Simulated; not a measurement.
# Density of states of W₂C

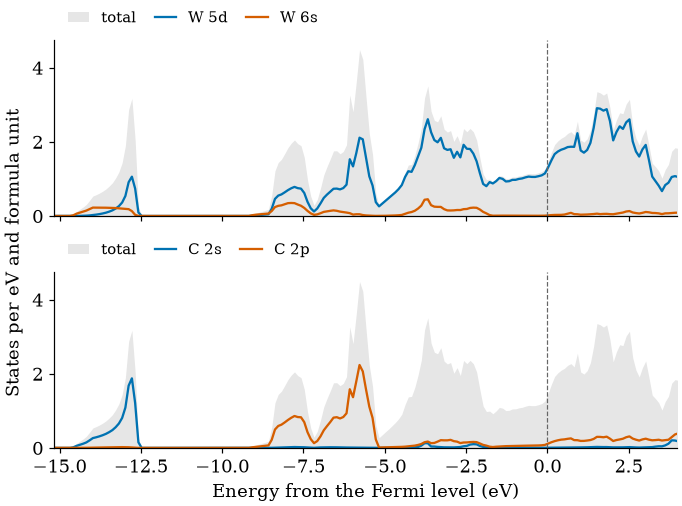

W₂C (space group P3̄m1, No. 164), a = 3.070 Å and c = 4.678 Å. Calculated with the PBE functional (a plane-wave cutoff of 420 eV and 12 × 12 × 8 k-points); the density of states was taken on 24 × 24 × 14 k-points. Zero is the Fermi level.

At the Fermi level the density of states is 1.4 states per eV and formula unit, mostly W 5d (89 %). From the Fermi level filled states run without a break down to −9.1 eV; the lowest 1 eV of this range is a mix of C 2p (40 %), W 5d (36 %) and W 6s (21 %). Between −9.1 and −0.1 eV lie 4.6 filled W 5d states per atom, on average at −3.8 eV.

The run has no spin–orbit coupling, which matters for W.

Cost of the run (SCF, bands and DOS, PBE, W2C, 3 atoms, k-mesh 12×12×8, cutoff 420 eV, dense mesh 24×24×14): 17 s of wall time on 2 threads of Arm Neoverse V1, shared host.
